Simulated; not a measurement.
# Phonons of BiSe (Fm-3m) against volume, part 2 of 2

Does BiSe (Fm-3m) expand much on heating, by its phonons?

DFT PBEsol, scalar-relativistic, plane waves, PAW; PAW set soft_1.

So far, highest frequency on the path or at a solved wavevector (cm⁻¹): step 2 (the dispersion) 134; step 4 (phonons at the other volume, volume ratio 0.97) 141.

**5. Relaxing at another volume, volume ratio 1.03**

The volume is scaled by 1.03 and held; symmetry leaves nothing to relax, so this is a single point. The modes can then be followed against volume.

Input file input.yaml:

```yaml
crystal:
  lattice:
    - [0.0, 3.0602935963, 3.0602935963]
    - [3.0602935963, 0.0, 3.0602935963]
    - [3.0602935963, 3.0602935963, 0.0]
  atoms:
    - { symbol: Bi, position: [0.0, 0.0, 0.0] }
    - { symbol: Se, position: [0.5, 0.5, 0.5] }
kpoints:
  mp_grid: { grid: [12, 12, 12] }
hamiltonian:
  xc: pbesol
  pseudopotentials: { kind: paw, paw: { folder: soft_1 }, xc_functional: pbe }
scf:
  occupations: { method: methfessel_paxton, width: 0.2 }
output:
  forces: true
  stress: true
  eigenvalues: true
  write_density: true
  write_potential: true
  elf: true
  volumetric_format: npy
```

The run is started by

```bash
$ dft run input.yaml --threads 4 --pin off --max-ram 10240MiB --backend cpu --events-out ev --progress --plain --runs-dir out
```

Numbers of over 12 decimals in the logs are rounded to 6 here.

Output:

```text
[...]
Crystal: 2 atoms, lattice volume = 57.322 Å³
Basis set: ecut = 420 eV, 1139 PW (Γ), exchange–correlation on 60×60×60 points (8 copies of the dense FFT grid, shifted against one another)
Bands: 20, of which v1, the nominal top of the filled ones, is band 16 counted from 1 (15 counted from 0)
Symmetry: 48 space group operations
[...]
k-points: 72 of 1728
[...]
--- Band table (eV; the first three rows and the last of 72) ---
  k-point 0: bands = [... 12 lower, 6.9366, 6.9366, 6.9366, 12.4703, 12.4703, 12.4703, 15.1922, 15.1922]
  k-point 1: bands = [... 12 lower, 6.9556, 6.9556, 7.0085, 12.0328, 12.1913, 12.1913, 15.0539, 15.3391]
  k-point 2: bands = [... 12 lower, 7.0142, 7.0142, 7.1925, 11.1644, 11.5591, 11.5591, 14.9573, 15.7485]
  k-point 71: bands = [... 12 lower, 4.4688, 4.4688, 7.8956, 9.7849, 13.4866, 13.4866, 15.9195, 15.9195]
[key lines of the parts left out:]
SCF converged after 8 iterations
Free energy (F): -17669.037767 eV
Fermi energy:    9.926198 eV
P = ⅓ Tr σ = -1.7575 GPa (-17.575 kbar)
```

It took 1.4 s on 4 threads of Arm Neoverse V2, shared host; peak memory 0.4 GiB.

Numbers from this step:

```
pressure        : -1.757 GPa
volume per atom : 28.66 Å³
```

The run ends at a pressure of -1.76 GPa.

**6. Phonons at the other volume, volume ratio 1.03**

The phonons are repeated at this volume on the same k and q meshes.

input.yaml, the sections that differ from step 5:

```yaml
output:
  eigenvalues: true
phonons:
  method: dfpt
  qmesh: [4, 4, 4]
  temperatures: { t_max: 1000, t_step: 50 }
  qpath:
    path:
      - [[0.0, 0.0, 0.0], [0.5, 0.0, 0.5], [0.625, 0.25, 0.625]]
      - [[0.375, 0.375, 0.75], [0.0, 0.0, 0.0], [0.5, 0.5, 0.5], [0.5, 0.25, 0.75], [0.5, 0.0, 0.5]]
    npoints: 10
# crystal, kpoints, hamiltonian, scf: as in step 5
```

Output:

```text
[...]
Crystal: 2 atoms, lattice volume = 57.322 Å³
Basis set: ecut = 420 eV, 1139 PW (Γ), exchange–correlation on 60×60×60 points (8 copies of the dense FFT grid, shifted against one another)
Bands: 20, of which v1, the nominal top of the filled ones, is band 16 counted from 1 (15 counted from 0)
Symmetry: 48 space group operations
k-points: 72 of 1728
[...]
k-point 71: bands = [... 12 lower, 4.4688, 4.4688, 7.8955, 9.7849, 13.4866, 13.4866, 15.9195, 15.9195]
[...]
ASR residual: 5.834e-5 → 0.000e0 eV/Å²; symmetrization residual: 7.265e-6 eV/Å²
  ASR residual per site (eV/Å²): 5.83e-5 4.88e-5
  Γ frequencies (cm⁻¹): 0.00 0.00 0.00 96.16 96.16 96.16
--- Phonons (arbitrary-q DFPT): 8 irreducible q on the 4×4×4 mesh ---
[...]
interpolated dispersion: 62 rows × 6 modes
[...]
[key lines of the parts left out:]
SCF converged after 10 iterations
Free energy (F): -17669.037767 eV
Fermi energy:    9.926241 eV
```

Run time: 5.6 min. Hardware: 4 threads; peak memory 4.3 GiB; 22 min of CPU time.

Numbers from this step:

```yaml
sum_rule_residual_before_enforcement: 5.83e-5 eV/Å²
lowest_frequency_on_the_path: -49.58 cm⁻¹
highest_frequency_on_the_path_or_at_a_solved_wavevector: 126.7 cm⁻¹
highest_optical_mode_at_the_zone_centre_no_lo_to_term: 96.16 cm⁻¹
lowest_optical_zone_centre_mode: 96.16 cm⁻¹
lowest_mode_on_the_q_mesh_acoustic_modes_at_gamma_apart: -49.58 cm⁻¹
```

Frequencies (cm⁻¹) solved at each irreducible wavevector; negative means imaginary. Frequencies by wavevector, by row:

```csv
q in reciprocal lattice units,star,mode 1,mode 2,mode 3,mode 4,mode 5,mode 6
0 0 0,1,0,0,0,96.2,96.2,96.2
0 0 0.25,8,41.6,41.6,56,73.7,73.7,96
0 0 -0.5,4,60,60,89.2,109.2,109.2,126.7
0 0.25 0.25,6,-13.5,-13.5,72.7,73.3,73.3,117.3
0 0.25 -0.5,24,48.4,52.5,66.7,79.6,82.4,93.5
0 0.25 -0.25,12,-38.2,56.5,60.5,82,108.3,121
0 -0.5 -0.5,3,-49.6,-49.6,16.3,54.5,54.5,63.8
0.25 -0.5 -0.25,6,-27.8,-27.8,58.4,58.4,73,111.7
```

The highest optical mode at the zone centre (no LO-TO term) is 96.2 cm⁻¹, -11.3 cm⁻¹ against the base run.

**7. Grüneisen parameters**

The Grüneisen parameter of a mode is minus the logarithmic change of its frequency with volume, −d ln ω / d ln V; weighted by heat capacity it gives the expansion.

This step gave:

```
bulk modulus : 63.8 GPa
```

Phonon branches along the path, in cm⁻¹:

```csv
point,branch 1,branch 2,branch 3,branch 4,branch 5,branch 6
Γ,0,0,0,108,108,108
X,-44,-44,28,65,65,74
U,-13,56,66,72,82,94
jump to K,-13,56,66,72,82,94
Γ,0,0,0,108,108,108
L,64,64,93,116,116,134
W,-15,-15,70,70,77,119
X,-44,-44,28,65,65,74
```

The same for volume x 0.97:

```csv
point,branch 1,branch 2,branch 3,branch 4,branch 5,branch 6
Γ,0,0,0,119,119,119
X,-40,-40,29,78,78,87
U,-16,59,68,86,94,105
K,-16,59,68,86,94,105
Γ,0,0,0,119,119,119
L,69,69,97,124,124,141
W,-10,-10,82,84,84,126
X,-40,-40,29,78,78,87
```

The same for volume x 1.03:

```csv
point,branch 1,branch 2,branch 3,branch 4,branch 5,branch 6
Γ,0,0,0,96,96,96
X,-50,-50,16,54,54,64
U,-20,53,59,64,71,83
K,-20,53,59,64,71,83
Γ,0,0,0,96,96,96
L,60,60,89,109,109,127
W,-28,-28,58,58,73,112
X,-50,-50,16,54,54,64
```

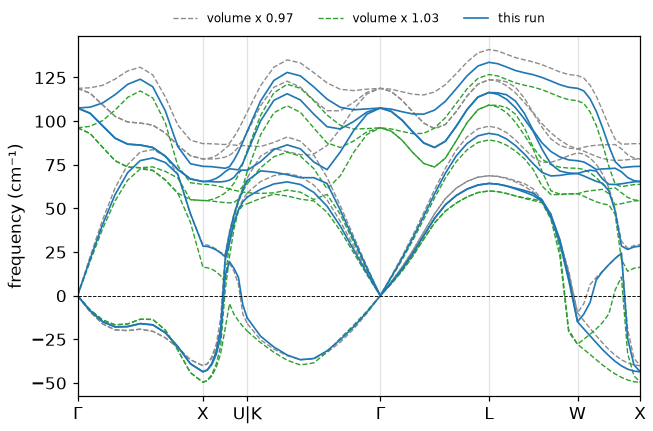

Phonon branches along the path; dashed: volume x 0.97 and volume x 1.03.

**8. Outcome**

```json
{"bulk modulus": "63.8 GPa"}
```

No expansion is given, because modes are imaginary at one volume or more. The highest optical mode at Γ goes from 119 to 96 cm⁻¹ as the cell grows, a Grüneisen parameter of 3.53. Branches are matched by rank, so values near crossings are rough. With no gap, or one that is small against the smearing, the frequencies hang on the k mesh and the smearing, most of all near Kohn anomalies. The phonon runs are without spin polarisation, although the cell has an odd electron count. Spin-orbit coupling is left out, which can matter for the heavy elements here. The PAW files were made for PBE and serve the other functionals too. A phonon run warned that its eigensolver left some bands unconverged in a pass.

[Logs are printed without paths, hosts, clocks, repeated set-up lines and the standing remarks that a program may print on its own settings, such as how far it seeks lower states.]

[Hosts, paths, dates, database ids (printed as entryN), source tags and the programs' standing remarks are cut or masked in the printed files.]
